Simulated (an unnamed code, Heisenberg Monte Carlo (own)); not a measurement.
# NiCl2: the spin model worked by hand

Given the computed couplings of NiCl2, work out by hand what they imply, and check the program's own numbers.

Method: PBEsol with U = 6 eV on Ni d; plane-wave spin-polarised DFT, collinear, PAW, exchange couplings from one run's states; PAW set soft_1, in the unnamed code.

The database entry behind the starting cell differs from later determinations by our own check (an axis about 1.8 % long against later determinations), so it need not match the best structure at ambient conditions.

In doubt: couplings from runs with rigid moments are approximate, which bears on exchange couplings and what follows from them.

## (1) Starting point

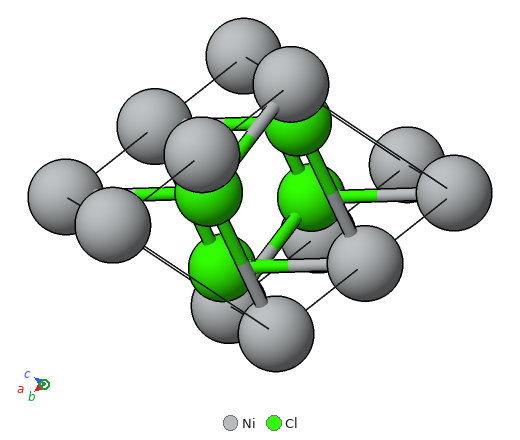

The cell as given, slightly off an axis (nickel light grey, chlorine green). Bonds to atoms that aren't drawn are left out. Some periodic images of atoms are drawn too.

## (2) Given

Contents of input.yaml:

```yaml
crystal:
  lattice:
    - [3.543, 2.0455520038, 11.5566666666]
    - [0.0, 2.0455520038, 11.5566666666]
    - [1.7715, -1.0227760018, 11.5566666666]
  atoms:
    - { symbol: Ni, position: [0.0, 0.0, 0.0], spin: 1.7 }
    - { symbol: Ni, position: [0.5, 0.0, 0.0], spin: -1.7 }
    - { symbol: Cl, position: [0.875, 0.25, 0.25] }
    - { symbol: Cl, position: [0.375, 0.25, 0.25] }
    - { symbol: Cl, position: [0.625, 0.75, 0.75] }
    - { symbol: Cl, position: [0.125, 0.75, 0.75] }
magnetization:
  spin_polarized: true
kpoints:
  mp_grid: { grid: [5, 10, 10] }
  band_path:
    path:
      - [0.0, 0.0, 0.0]
      - [0.5, 0.5, 0.5]
      - [0.5, 0.171888279, 0.828111721]
      - [0.156223442, -0.171888279, 0.5]
      - [0.5, 0.0, 0.5]
      - [0.0, 0.0, 0.0]
      - [0.0, -0.3359441395, 0.3359441395]
    npoints: 11
hamiltonian:
  xc: pbesol
  hubbard:
    sites: [{ species: Ni, l: d, u_eff: 6.0, starting_ns: occupation_matrices }]
    projectors: ortho-atomic
  pseudopotentials: { kind: paw, paw: { folder: soft_1 }, xc_functional: pbe }
scf:
  occupations: { method: fermi_dirac, width: 0.05 }
  lower_state_search: "off"
output:
  write_bands: true
  eigenstates:
    nscf_kmesh: { grid: [5, 10, 10] }
    top_band: c64
    exchange_couplings: { magnetic: [{ species: Ni }] }
checkpoint:
  read: ground.run
```

The run is started by

```sh
> dft run input.yaml --threads 4 --pin off --max-ram 8192MiB --backend cpu --events-out ev --progress --plain --runs-dir out
```

Numbers of over 12 decimals in the logs are rounded to 6 here.

The program printed:

```text
[...]
k-point 0 ↑: bands = [... 28 lower, 3.6065, 3.6661, 3.9065, 3.9065, 6.7198, 6.7198, 8.5530, 9.8823, ... 5 higher]
  k-point 1 ↑: bands = [... 28 lower, 3.5068, 3.5451, 3.7422, 3.8763, 6.6378, 6.7153, 8.9701, 10.0477, ... 5 higher]
  k-point 2 ↑: bands = [... 28 lower, 3.1202, 3.3695, 3.5858, 3.8149, 6.5691, 6.7113, 9.7448, 10.2127, ... 5 higher]
  k-point 57 ↓: bands = [... 28 lower, 2.7012, 2.7806, 3.4987, 3.7027, 6.7279, 6.8196, 9.2300, 9.6351, ... 5 higher]
Occupation matrices written to <dir>
[key lines of the parts left out:]
SCF converged after 18 iterations
Magnetization: 0.0000 μB (32.0000 up, 32.0000 down)
Free energy (F): -15853.763310 eV
Fermi energy:    5.194981 eV
```

Run time: 12 min. Hardware: 4 threads of Arm Neoverse V1, shared host; peak memory 2.8 GiB; 47 min of CPU time.

This run about the antiferromagnetic state, at constrained moments, gave the couplings below. The convention is E = −Σ J_ij e_i·e_j over ordered pairs of unit vectors, so every pair counts twice and J > 0 favours parallel moments. The Ni atoms that carry the moments see the same couplings, so one of them stands for all; s is +1 for neighbours whose moment is parallel in this state and −1 for opposed ones.

```
distance (Å)  neighbours z   s  J (meV)
        3.54             6  +1    0.899
        6.13             6  -1  0.00845
        6.14             6  +1   0.0141
        7.08             6  -1   -0.139
        7.09             6  +1   -0.191
        7.92            12  -1  -0.0146
```

Shells beyond 7.92 Å are left out: from this cut on the running sum stays, over the next shells, within 2.5 % of the sum out to 10.6 Å, so closeness to the program's value is partly built in; the exercise shows the formula.

## (3) The molecular field

In mean field each spin sees h = 2 J₀ m along its own direction, with J₀ = Σ z s J (the 2 comes from counting each pair twice). For classical unit spins m = coth x − 1/x with x = h/k_BT, which is x/3 for small x, so order sets in at k_BT = 2 J₀/3.

| distance (Å) | z × s × J | term (meV) | running J₀ (meV) | 2 J₀/3k_B (K) |
| --- | --- | --- | --- | --- |
| 3.54 | 6 × (+1) × (0.899) | 5.39 | 5.39 | 41.7 |
| 6.13 | 6 × (-1) × (0.00845) | -0.0507 | 5.34 | 41.3 |
| 6.14 | 6 × (+1) × (0.0141) | 0.0846 | 5.43 | 42.0 |
| 7.08 | 6 × (-1) × (-0.139) | 0.834 | 6.26 | 48.4 |
| 7.09 | 6 × (+1) × (-0.191) | -1.15 | 5.12 | 39.6 |
| 7.92 | 12 × (-1) × (-0.0146) | 0.175 | 5.29 | 40.9 |

With k_B = 0.08617 meV/K: T = 2 × 5.291 / (3 × 0.08617) = 40.9 K. The program, summing all shells, gives 40.6 K.

## (4) A check against total energies

The energy of a collinear order is −Σ z s J a spin, with the signs s of that order. Summed by program over every pair out to 10.6 Å, against the free energies of self-consistent runs at a smearing of 0.05 eV (meV a magnetic atom, above «antiferro q=(1/2,1/2,1/2) +−»; q in fractions of the reciprocal vectors of the smallest cell):

| typed order | from the couplings | self-consistent | largest moment (μB) |
| --- | --- | --- | --- |
| ferro + | 1.93 | 1.93 | 1.69 |
| antiferro q=(0,0,1/2) +− | 7.42 | 7.24 | 1.70 |
| antiferro q=(0,1/2,1/2) +− | 9.01 | 8.85 | 1.70 |

## (5) Outcome

| Property | Result |
| --- | --- |
| J₀ from the table | 5.29 meV |
| mean-field temperature by hand | 40.9 K |
| mean-field temperature of the program | 40.6 K |

The table gives J₀ = 5.29 meV and a mean-field temperature of 40.9 K, 0.76 % from the program's value. Summed by distance, the neighbours at 3.54 Å support the order most, with 5.39 meV. The negative terms, 2 of 6, work against the order and lower J₀ by 1.20 meV together. The couplings miss the energies of the other orders by up to 2 %; leaving out the last 1 Å of pairs moves the sums by up to 0.0486 meV. Fluctuations lower the estimate: 22.7 K by Tyablikov, 26.0 K by Monte Carlo (own code), smoothed heat-capacity peak and 27.8 K by its susceptibility peak, against 40.6 K in mean field.

**Limits.** In sibling runs with other settings (the kind of rotation, the Hubbard U and strain; 12 of 12 at rigid moments) this order is in none of them the lowest by its couplings. This exercise is set only for crystals whose listed pairs give the program's mean-field value within 4 %, so that agreement is no test of the method. Temperatures are for classical spins of fixed length. The cell is a database entry; whether it is the phase that this substance takes at low temperature was not checked, so the results belong to this structure alone. The program's own search for lower states was off in the run that this rests on.

[Logs and program files are shortened in this print: banners, set-up blocks, solver, clock and traceback lines can be left out without a mark of their own.]

[Logs are printed without paths, hosts, clocks, repeated set-up lines and the standing remarks that a program may print on its own settings, such as how far it seeks lower states.]

[Hosts, paths, dates, database ids (printed as entryN), source tags and the programs' standing remarks are cut or masked in the printed files.]

[Where a cell is said to come from a database of computed structures, the database is the Materials Project.]
